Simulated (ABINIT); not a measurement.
**BP (scaled on purpose to 0.92 of the tabulated volume): electron–phonon self-energy of the band edges in ABINIT**

Wanted: Fan–Migdal and Debye–Waller terms at the band edges of BP (scaled on purpose to 0.92 of the tabulated volume), and their convergence with the wavevector mesh.

Calculated with ABINIT 10.8.3; DFT LDA, scalar-relativistic, plane waves, PseudoDojo norm-conserving pseudopotentials.

**1. The structure**

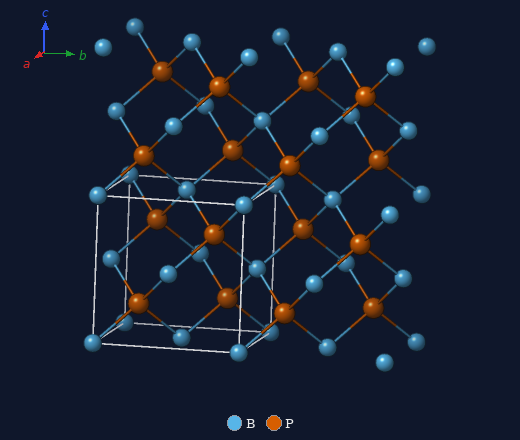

The starting structure, seen slightly off an axis (boron blue, phosphorus orange). 1×2×2 cells are drawn. This picture shows the conventional cell, with its axes. Bonds to atoms that aren't drawn are left out. Some periodic images of atoms are drawn too.

**2. Ground state**

The ground state, with its potential written out for the Sternheimer part of the self-energy.

Contents of gs.abi:

```
# ground state
tolvrs 1.0d-16
prtden 1
prtwf 1

# basis, mesh and filling
ecut 38.0
ngkpt 8 8 8
nshiftk 1
shiftk 0.0 0.0 0.0
istwfk *1
occopt 1
nband 4
nstep 100
diemac 9.0
prtebands 0
prtgsr 0

# cell and atoms
acell 3*1.0 Angstrom
rprim 
    -2.206804047 0.0 2.206804047
    0.0 2.206804047 2.206804047
    -2.206804047 2.206804047 0.0
ntypat 2
znucl 5 15
natom 2
typat 1 2
xred 
    0.0 0.0 0.0
    0.25 0.25 0.25
pp_dirpath "./pseudo"
pseudos "B.upf, P.upf"

prtpot 1
```

Run with:

```
> OMP_NUM_THREADS=1 mpirun -n 4 abinit gs.abi > gs.log
```

Numbers of over 12 decimals in the logs are rounded to 6 here.

The log of the run:

```text
- input  file    -> gs.abi
- output file    -> gs.abo
- root for input  files -> gsi
- root for output files -> gso

 Symmetries : space group F-4 3 m (#216); Bravais cF (face-center cubic)
================================================================================
 Values of the parameters that define the memory need of the present run
     intxc =       0    ionmov =       0      iscf =       7    lmnmax =       6
     lnmax =       6     mgfft =      36  mpssoang =       3    mqgrid =    3001
[...]
0.04688    0.09375    0.04688    0.02344    0.01172
           xangst      0.0000000000E+00  0.0000000000E+00  0.0000000000E+00
[...]
xcart      0.0000000000E+00  0.0000000000E+00  0.0000000000E+00
                      -2.0851276312E+00  2.0851276312E+00  2.0851276312E+00
             xred      0.0000000000E+00  0.0000000000E+00  0.0000000000E+00
                       2.5000000000E-01  2.5000000000E-01  2.5000000000E-01
            znucl        5.00000   15.00000

================================================================================
[key lines of the parts left out:]
pressure_GPa:   9.4719E+00
```

Elapsed: 4 s, on 4 MPI ranks of Arm Neoverse V1, shared host; peak memory 0.07 GiB.

This step gave:

| Property | Result |
| --- | --- |
| free energy | -270.6112 eV |
| volume per atom | 10.75 Å³ |
| pressure | 9.472 GPa |

The run ends at a pressure of 9.47 GPa.

**3. Phonons and first-order potentials**

Phonons and first-order potentials on the 4×4×4 mesh, with the field response for the long-range dipole terms.

Contents of dfpt.abi:

```
ndtset 9

# common to the responses
getwfk_filepath "gso_WFK"
nqpt 1
kptopt 3
rfphon 1
rfatpol 1 2
rfdir 1 1 1
tolvrs 1.0d-08
prtpot 1
prtwf 0
prepgkk 0

# d/dk
qpt1 0.0 0.0 0.0
kptopt1 2
rfphon1 0
rfelfd1 2
iscf1 -3
tolvrs1 0.0
tolwfr1 1.0d-18
prtwf1 1
prtpot1 0

# zone centre: displacements and field
qpt2 0.0 0.0 0.0
kptopt2 2
rfelfd2 3
getddk2 1

# the other wavevectors
qpt3 0.25 0.0 0.0
qpt4 0.5 0.0 0.0
qpt5 0.25 0.25 0.0
qpt6 0.5 0.25 0.0
qpt7 -0.25 0.25 0.0
qpt8 0.5 0.5 0.0
qpt9 -0.25 0.5 0.25
getwfq_filepath3 "gso_WFK"
getwfq_filepath4 "gso_WFK"
getwfq_filepath5 "gso_WFK"
getwfq_filepath6 "gso_WFK"
getwfq_filepath7 "gso_WFK"
getwfq_filepath8 "gso_WFK"
getwfq_filepath9 "gso_WFK"

# basis, mesh and filling
ecut 38.0
ngkpt 8 8 8
nshiftk 1
shiftk 0.0 0.0 0.0
istwfk *1
occopt 1
nband 4
nstep 100
diemac 9.0
prtebands 0
prtgsr 0

# cell and atoms
acell 3*1.0 Angstrom
rprim 
    -2.206804047 0.0 2.206804047
    0.0 2.206804047 2.206804047
    -2.206804047 2.206804047 0.0
ntypat 2
znucl 5 15
natom 2
typat 1 2
xred 
    0.0 0.0 0.0
    0.25 0.25 0.25
pp_dirpath "./pseudo"
pseudos "B.upf, P.upf"
```

Run with:

```
> OMP_NUM_THREADS=1 mpirun -n 4 abinit dfpt.abi > dfpt.log
```

The log of the run:

```text
- input  file    -> dfpt.abi
- output file    -> dfpt.abo
- root for input  files -> dfpti
- root for output files -> dfpto

 DATASET    1 : space group F-4 3 m (#216); Bravais cF (face-center cubic)
================================================================================
 Values of the parameters that define the memory need for DATASET  1 (RF).
     intxc =       0      iscf =      -3    lmnmax =       6     lnmax =       6
     mgfft =      36  mpssoang =       3    mqgrid =    3001     natom =       2
[...]
[...]
                       outvars : Printing only first  50 k-points.
           xangst      0.0000000000E+00  0.0000000000E+00  0.0000000000E+00
[...]
xcart      0.0000000000E+00  0.0000000000E+00  0.0000000000E+00
                      -2.0851276312E+00  2.0851276312E+00  2.0851276312E+00
             xred      0.0000000000E+00  0.0000000000E+00  0.0000000000E+00
                       2.5000000000E-01  2.5000000000E-01  2.5000000000E-01
            znucl        5.00000   15.00000

================================================================================
```

It took 13 min on 4 MPI ranks; peak memory 0.13 GiB; 52 min of CPU time.

ε∞:

```
9.45 0.00 0.00
0.00 9.45 0.00
0.00 0.00 9.45
```

The ε∞ is isotropic, 9.45.

**4. Bands for the sum, k-mesh 4×4×4**

The sum over wavevectors needs wavefunctions at k + q, with a few empty bands.

Contents of nscf4_14.abi:

```
# bands on the mesh of the sum
iscf -2
getden_filepath "gso_DEN"
tolwfr 1.0d-16
nbdbuf 4
prtwf 1

# basis, mesh and filling
ecut 38.0
ngkpt 4 4 4
nshiftk 1
shiftk 0.0 0.0 0.0
istwfk *1
occopt 1
nband 18
nstep 100
diemac 9.0
prtebands 0
prtgsr 0

# cell and atoms
acell 3*1.0 Angstrom
rprim 
    -2.206804047 0.0 2.206804047
    0.0 2.206804047 2.206804047
    -2.206804047 2.206804047 0.0
ntypat 2
znucl 5 15
natom 2
typat 1 2
xred 
    0.0 0.0 0.0
    0.25 0.25 0.25
pp_dirpath "./pseudo"
pseudos "B.upf, P.upf"
```

Run with:

```
> OMP_NUM_THREADS=1 mpirun -n 4 abinit nscf4_14.abi > nscf4_14.log
```

The log of the run:

```text
- input  file    -> nscf4_14.abi
- output file    -> nscf4_14.abo
- root for input  files -> nscf4_14i
- root for output files -> nscf4_14o

 Symmetries : space group F-4 3 m (#216); Bravais cF (face-center cubic)
================================================================================
 Values of the parameters that define the memory need of the present run
     intxc =       0    ionmov =       0      iscf =      -2    lmnmax =       6
     lnmax =       6     mgfft =      36  mpssoang =       3    mqgrid =    3001
[...]
typat      1  2
              wtk        0.01563    0.12500    0.06250    0.09375    0.37500    0.18750
                         0.04688    0.09375
           xangst      0.0000000000E+00  0.0000000000E+00  0.0000000000E+00
[...]
xcart      0.0000000000E+00  0.0000000000E+00  0.0000000000E+00
                      -2.0851276312E+00  2.0851276312E+00  2.0851276312E+00
             xred      0.0000000000E+00  0.0000000000E+00  0.0000000000E+00
                       2.5000000000E-01  2.5000000000E-01  2.5000000000E-01
            znucl        5.00000   15.00000

================================================================================
```

Elapsed: 3.4 s, on 4 MPI ranks; peak memory 0.07 GiB.

This step gave:

| Item | Value |
| --- | --- |
| gap on the mesh of this run | 1.166 eV |

**5. The electron–phonon self-energy, k-mesh 4×4×4, fine mesh 4×4×4**

The Fan–Migdal and Debye–Waller terms at the band edges. High empty bands enter by the Sternheimer equation, and the divergence of polar coupling at the zone centre is integrated analytically.

Contents of eph_q4.abi:

```
# electron-phonon self-energy
optdriver 7
eph_task 4
getddb_filepath "merged_DDB"
getdvdb_filepath "merged_DVDB"
getwfk_filepath "nscf4_14o_WFK"
getpot_filepath "gso_POT"
ddb_ngqpt 4 4 4
eph_ngqpt_fine 4 4 4
eph_stern 1
eph_intmeth 1
zcut 0.01 eV
tmesh 0.0 100.0 9
gw_qprange 0
symsigma 1
eph_frohl_ntheta 12
nfreqsp 241
freqspmax 2.4 eV
prtphdos 0
mixprec 1
boxcutmin 1.1
tolwfr 1.0d-14

# basis, mesh and filling
ecut 38.0
ngkpt 4 4 4
nshiftk 1
shiftk 0.0 0.0 0.0
istwfk *1
occopt 1
nband 14
nstep 100
diemac 9.0
prtebands 0
prtgsr 0

# cell and atoms
acell 3*1.0 Angstrom
rprim 
    -2.206804047 0.0 2.206804047
    0.0 2.206804047 2.206804047
    -2.206804047 2.206804047 0.0
ntypat 2
znucl 5 15
natom 2
typat 1 2
xred 
    0.0 0.0 0.0
    0.25 0.25 0.25
pp_dirpath "./pseudo"
pseudos "B.upf, P.upf"
```

Contents of mrgddb.in:

```
merged_DDB
merged
8
dfpto_DS2_DDB
dfpto_DS3_DDB
dfpto_DS4_DDB
dfpto_DS5_DDB
dfpto_DS6_DDB
dfpto_DS7_DDB
dfpto_DS8_DDB
dfpto_DS9_DDB
```

Contents of mrgdv.in:

```
merged_DVDB
merged
28
dfpto_DS2_POT1
dfpto_DS2_POT4
dfpto_DS3_POT1
dfpto_DS3_POT2
dfpto_DS3_POT4
dfpto_DS3_POT5
dfpto_DS4_POT1
dfpto_DS4_POT2
dfpto_DS4_POT4
dfpto_DS4_POT5
dfpto_DS5_POT1
dfpto_DS5_POT4
dfpto_DS6_POT1
dfpto_DS6_POT2
dfpto_DS6_POT3
dfpto_DS6_POT4
dfpto_DS6_POT5
dfpto_DS6_POT6
dfpto_DS7_POT1
dfpto_DS7_POT3
dfpto_DS7_POT4
dfpto_DS7_POT6
dfpto_DS8_POT1
dfpto_DS8_POT4
dfpto_DS9_POT1
dfpto_DS9_POT2
dfpto_DS9_POT4
dfpto_DS9_POT5
```

Run with:

```
> OMP_NUM_THREADS=1 mpirun -n 4 abinit eph_q4.abi > eph_q4.log
```

The log of the run:

```text
- input  file    -> eph_q4.abi
- output file    -> eph_q4.abo
- root for input  files -> eph_q4i
- root for output files -> eph_q4o

 Symmetries : space group F-4 3 m (#216); Bravais cF (face-center cubic)
================================================================================
 Values of the parameters that define the memory need of the present run
     intxc =       0    ionmov =       0      iscf =       7    lmnmax =       6
     lnmax =       6     mgfft =      18  mpssoang =       3    mqgrid =    3001
[...]
tolwfr      1.00000000E-14
            tmesh      0.00000000E+00  1.00000000E+02  9.00000000E+00
            typat      1  2
           xangst      0.0000000000E+00  0.0000000000E+00  0.0000000000E+00
[...]
xcart      0.0000000000E+00  0.0000000000E+00  0.0000000000E+00
                      -2.0851276312E+00  2.0851276312E+00  2.0851276312E+00
             xred      0.0000000000E+00  0.0000000000E+00  0.0000000000E+00
                       2.5000000000E-01  2.5000000000E-01  2.5000000000E-01
             zcut      3.67493222E-04 Hartree
            znucl        5.00000   15.00000

================================================================================
```

The job ended after 4.8 s (4 MPI ranks; peak memory 0.08 GiB; 19 s of CPU time).

Bands 1 to 4 are filled. Self energy, by row:

| T (K) | k1 | k2 | k3 | band | E_KS (eV) | E_QP (eV) | E_QP - E_KS (eV) | Re Sigma(E_KS) (eV) | Im Sigma(E_KS) (eV) | Z | Fan-Migdal (eV) | Debye-Waller (eV) |
| --- | --- | --- | --- | --- | --- | --- | --- | --- | --- | --- | --- | --- |
| 0 | 0 | 0 | 0 | 2 | 8.261 | 8.298 | 0.037 | 0.054 | 0 | 0.681 | -0.729 | 0.782 |
| 0 | 0 | 0 | 0 | 3 | 8.261 | 8.298 | 0.037 | 0.054 | 0 | 0.681 | -0.729 | 0.782 |
| 0 | 0 | 0 | 0 | 4 | 8.261 | 8.298 | 0.037 | 0.054 | 0 | 0.681 | -0.729 | 0.782 |
| 0 | 0 | 0 | 0 | 5 | 11.79 | 11.75 | -0.039 | -0.05 | -0.001 | 0.779 | -0.44 | 0.39 |
| 0 | 0 | 0 | 0 | 6 | 11.79 | 11.75 | -0.039 | -0.05 | -0.001 | 0.779 | -0.44 | 0.39 |
| 0 | 0 | 0 | 0 | 7 | 11.79 | 11.75 | -0.039 | -0.05 | -0.001 | 0.779 | -0.44 | 0.39 |
| 300 | 0 | 0 | 0 | 2 | 8.261 | 8.3 | 0.039 | 0.058 | -0.001 | 0.669 | -0.992 | 1.05 |
| 300 | 0 | 0 | 0 | 3 | 8.261 | 8.3 | 0.039 | 0.058 | -0.001 | 0.669 | -0.992 | 1.05 |
| 300 | 0 | 0 | 0 | 4 | 8.261 | 8.3 | 0.039 | 0.058 | -0.001 | 0.669 | -0.992 | 1.05 |
| 300 | 0 | 0 | 0 | 5 | 11.79 | 11.75 | -0.04 | -0.052 | -0.001 | 0.764 | -0.6 | 0.548 |
| 300 | 0 | 0 | 0 | 6 | 11.79 | 11.75 | -0.04 | -0.052 | -0.001 | 0.764 | -0.6 | 0.548 |
| 300 | 0 | 0 | 0 | 7 | 11.79 | 11.75 | -0.04 | -0.052 | -0.001 | 0.764 | -0.6 | 0.548 |
| 600 | 0 | 0 | 0 | 2 | 8.261 | 8.309 | 0.048 | 0.078 | -0.001 | 0.612 | -1.569 | 1.647 |
| 600 | 0 | 0 | 0 | 3 | 8.261 | 8.309 | 0.048 | 0.078 | -0.001 | 0.612 | -1.569 | 1.647 |
| 600 | 0 | 0 | 0 | 4 | 8.261 | 8.309 | 0.048 | 0.078 | -0.001 | 0.612 | -1.569 | 1.647 |
| 600 | 0 | 0 | 0 | 5 | 11.79 | 11.74 | -0.048 | -0.068 | -0.002 | 0.704 | -0.955 | 0.887 |
| 600 | 0 | 0 | 0 | 6 | 11.79 | 11.74 | -0.048 | -0.068 | -0.002 | 0.704 | -0.955 | 0.887 |
| 600 | 0 | 0 | 0 | 7 | 11.79 | 11.74 | -0.048 | -0.068 | -0.002 | 0.704 | -0.955 | 0.887 |
| 0 | 0.5 | 0.5 | 0 | 3 | 3.858 | 3.873 | 0.015 | 0.017 | -0.001 | 0.868 | -0.468 | 0.485 |
| 0 | 0.5 | 0.5 | 0 | 4 | 3.858 | 3.873 | 0.015 | 0.017 | -0.001 | 0.868 | -0.468 | 0.485 |
| 0 | 0.5 | 0.5 | 0 | 5 | 9.427 | 9.382 | -0.045 | -0.058 | -0.003 | 0.773 | -0.146 | 0.088 |
| 300 | 0.5 | 0.5 | 0 | 3 | 3.858 | 3.882 | 0.024 | 0.028 | -0.002 | 0.852 | -0.627 | 0.655 |
| 300 | 0.5 | 0.5 | 0 | 4 | 3.858 | 3.882 | 0.024 | 0.028 | -0.002 | 0.852 | -0.627 | 0.655 |
| 300 | 0.5 | 0.5 | 0 | 5 | 9.427 | 9.381 | -0.046 | -0.062 | -0.004 | 0.745 | -0.195 | 0.133 |
| 600 | 0.5 | 0.5 | 0 | 3 | 3.858 | 3.897 | 0.039 | 0.049 | -0.002 | 0.801 | -0.983 | 1.031 |
| 600 | 0.5 | 0.5 | 0 | 4 | 3.858 | 3.897 | 0.039 | 0.049 | -0.002 | 0.801 | -0.983 | 1.031 |
| 600 | 0.5 | 0.5 | 0 | 5 | 9.427 | 9.375 | -0.052 | -0.079 | -0.005 | 0.659 | -0.304 | 0.226 |

Non-adiabatic Allen-Heine-Cardona theory, fixed cell. Shift of the fundamental gap, on the mass shell against temperature:

| temperature (K) | shift of the fundamental gap, on the mass shell (meV) |
| --- | --- |
| 0 | -112 |
| 100 | -112 |
| 200 | -114 |
| 300 | -120 |
| 400 | -131 |
| 500 | -142 |
| 600 | -157 |
| 700 | -171 |
| 800 | -187 |

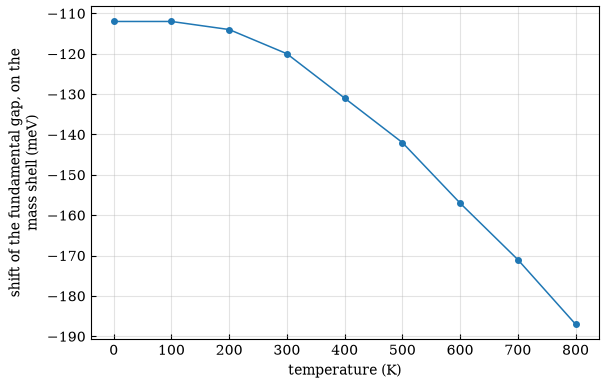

Shift of the fundamental gap, on the mass shell, plotted against temperature.

**6. The electron–phonon self-energy, k-mesh 8×8×8, fine mesh 8×8×8**

A denser mesh for the sum, with the potentials interpolated from the coarse one.

eph_q8.abi, as its differences from eph_q4.abi of step 5:

```diff
@@ -5,6 +5,6 @@
 getdvdb_filepath "merged_DVDB"
-getwfk_filepath "nscf4_14o_WFK"
+getwfk_filepath "nscf8_14o_WFK"
 getpot_filepath "gso_POT"
 ddb_ngqpt 4 4 4
-eph_ngqpt_fine 4 4 4
+eph_ngqpt_fine 8 8 8
 eph_stern 1
@@ -25,3 +25,3 @@
 ecut 38.0
-ngkpt 4 4 4
+ngkpt 8 8 8
 nshiftk 1
```

Run with:

```
> OMP_NUM_THREADS=1 mpirun -n 4 abinit eph_q8.abi > eph_q8.log
```

The log of the run:

```text
- input  file    -> eph_q8.abi
- output file    -> eph_q8.abo
- root for input  files -> eph_q8i
- root for output files -> eph_q8o

 Symmetries : space group F-4 3 m (#216); Bravais cF (face-center cubic)
================================================================================
 Values of the parameters that define the memory need of the present run
     intxc =       0    ionmov =       0      iscf =       7    lmnmax =       6
     lnmax =       6     mgfft =      18  mpssoang =       3    mqgrid =    3001
[...]
tolwfr      1.00000000E-14
            tmesh      0.00000000E+00  1.00000000E+02  9.00000000E+00
            typat      1  2
           xangst      0.0000000000E+00  0.0000000000E+00  0.0000000000E+00
[...]
xcart      0.0000000000E+00  0.0000000000E+00  0.0000000000E+00
                      -2.0851276312E+00  2.0851276312E+00  2.0851276312E+00
             xred      0.0000000000E+00  0.0000000000E+00  0.0000000000E+00
                       2.5000000000E-01  2.5000000000E-01  2.5000000000E-01
             zcut      3.67493222E-04 Hartree
            znucl        5.00000   15.00000

================================================================================
```

Wall time 13 s (4 MPI ranks); peak memory 0.09 GiB; 51 s of CPU time.

Bands 1 to 4 are filled; E_QP and Z are left blank where the level sits near a pole and the linearised equation fails. Self energy, by row:

| T (K) | k1 | k2 | k3 | band | E_KS (eV) | E_QP (eV) | E_QP - E_KS (eV) | Re Sigma(E_KS) (eV) | Im Sigma(E_KS) (eV) | Z | Fan-Migdal (eV) | Debye-Waller (eV) |
| --- | --- | --- | --- | --- | --- | --- | --- | --- | --- | --- | --- | --- |
| 0 | 0 | 0 | 0 | 2 | 8.261 | 8.313 | 0.052 | 0.057 | -0.001 | 0.901 | -0.739 | 0.796 |
| 0 | 0 | 0 | 0 | 3 | 8.261 | 8.313 | 0.052 | 0.057 | -0.001 | 0.901 | -0.739 | 0.796 |
| 0 | 0 | 0 | 0 | 4 | 8.261 | 8.313 | 0.052 | 0.057 | -0.001 | 0.901 | -0.739 | 0.796 |
| 0 | 0 | 0 | 0 | 5 | 11.79 | - | - | -0.131 | -0.029 | - | -0.529 | 0.398 |
| 0 | 0 | 0 | 0 | 6 | 11.79 | - | - | -0.131 | -0.029 | - | -0.529 | 0.398 |
| 0 | 0 | 0 | 0 | 7 | 11.79 | - | - | -0.131 | -0.029 | - | -0.529 | 0.398 |
| 300 | 0 | 0 | 0 | 2 | 8.261 | 8.32 | 0.059 | 0.066 | -0.001 | 0.888 | -1.036 | 1.102 |
| 300 | 0 | 0 | 0 | 3 | 8.261 | 8.32 | 0.059 | 0.066 | -0.001 | 0.888 | -1.036 | 1.102 |
| 300 | 0 | 0 | 0 | 4 | 8.261 | 8.32 | 0.059 | 0.066 | -0.001 | 0.888 | -1.036 | 1.102 |
| 300 | 0 | 0 | 0 | 5 | 11.79 | 11.67 | -0.118 | -0.128 | -0.062 | 0.924 | -0.706 | 0.578 |
| 300 | 0 | 0 | 0 | 6 | 11.79 | 11.67 | -0.118 | -0.128 | -0.062 | 0.924 | -0.706 | 0.578 |
| 300 | 0 | 0 | 0 | 7 | 11.79 | 11.67 | -0.118 | -0.128 | -0.062 | 0.924 | -0.706 | 0.578 |
| 600 | 0 | 0 | 0 | 2 | 8.261 | 8.34 | 0.079 | 0.093 | -0.001 | 0.849 | -1.655 | 1.748 |
| 600 | 0 | 0 | 0 | 3 | 8.261 | 8.34 | 0.079 | 0.093 | -0.001 | 0.849 | -1.655 | 1.748 |
| 600 | 0 | 0 | 0 | 4 | 8.261 | 8.34 | 0.079 | 0.093 | -0.001 | 0.849 | -1.655 | 1.748 |
| 600 | 0 | 0 | 0 | 5 | 11.79 | - | - | -0.128 | -0.128 | - | -1.072 | 0.944 |
| 600 | 0 | 0 | 0 | 6 | 11.79 | - | - | -0.128 | -0.128 | - | -1.072 | 0.944 |
| 600 | 0 | 0 | 0 | 7 | 11.79 | - | - | -0.128 | -0.128 | - | -1.072 | 0.944 |
| 0 | 0.375 | 0.375 | 0 | 3 | 4.234 | - | - | 0.031 | -0.13 | - | -0.474 | 0.506 |
| 0 | 0.375 | 0.375 | 0 | 4 | 4.234 | - | - | 0.031 | -0.13 | - | -0.474 | 0.506 |
| 0 | 0.375 | 0.375 | 0 | 5 | 9.408 | 9.364 | -0.044 | -0.049 | -0.001 | 0.9 | -0.257 | 0.208 |
| 300 | 0.375 | 0.375 | 0 | 3 | 4.234 | - | - | 0.038 | -0.149 | - | -0.667 | 0.705 |
| 300 | 0.375 | 0.375 | 0 | 4 | 4.234 | - | - | 0.038 | -0.149 | - | -0.667 | 0.705 |
| 300 | 0.375 | 0.375 | 0 | 5 | 9.408 | 9.359 | -0.049 | -0.054 | -0.003 | 0.92 | -0.358 | 0.305 |
| 600 | 0.375 | 0.375 | 0 | 3 | 4.234 | - | - | 0.048 | -0.208 | - | -1.075 | 1.123 |
| 600 | 0.375 | 0.375 | 0 | 4 | 4.234 | - | - | 0.048 | -0.208 | - | -1.075 | 1.123 |
| 600 | 0.375 | 0.375 | 0 | 5 | 9.408 | 9.343 | -0.065 | -0.07 | -0.006 | 0.929 | -0.571 | 0.501 |

Non-adiabatic Allen-Heine-Cardona theory, fixed cell. Shift of the fundamental gap, on the mass shell against temperature:

| temperature (K) | shift of the fundamental gap, on the mass shell (meV) |
| --- | --- |
| 0 | -106 |
| 100 | -108 |
| 200 | -112 |
| 300 | -120 |
| 400 | -132 |
| 500 | -147 |
| 600 | -163 |
| 700 | -181 |
| 800 | -199 |

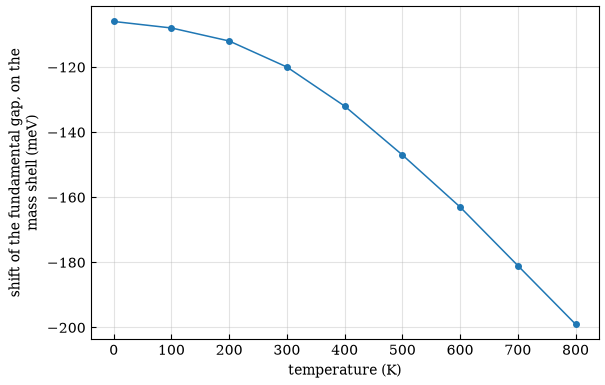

Shift of the fundamental gap, on the mass shell against temperature.

On the mass shell the zero-point shift moves by +6 meV from the mesh before. The band edge has moved to another point of the mesh, so part of the change comes from another state.

(Continued in part 2 of 2.)

[Launcher and loader lines and one remark on files are left out of these logs.]

[Logs are printed without paths, hosts, clocks, repeated set-up lines and the standing remarks that a program may print on its own settings, such as how far it seeks lower states.]

[Hosts, paths, dates, database ids (printed as entryN), source tags and the programs' standing remarks are cut or masked in the printed files.]
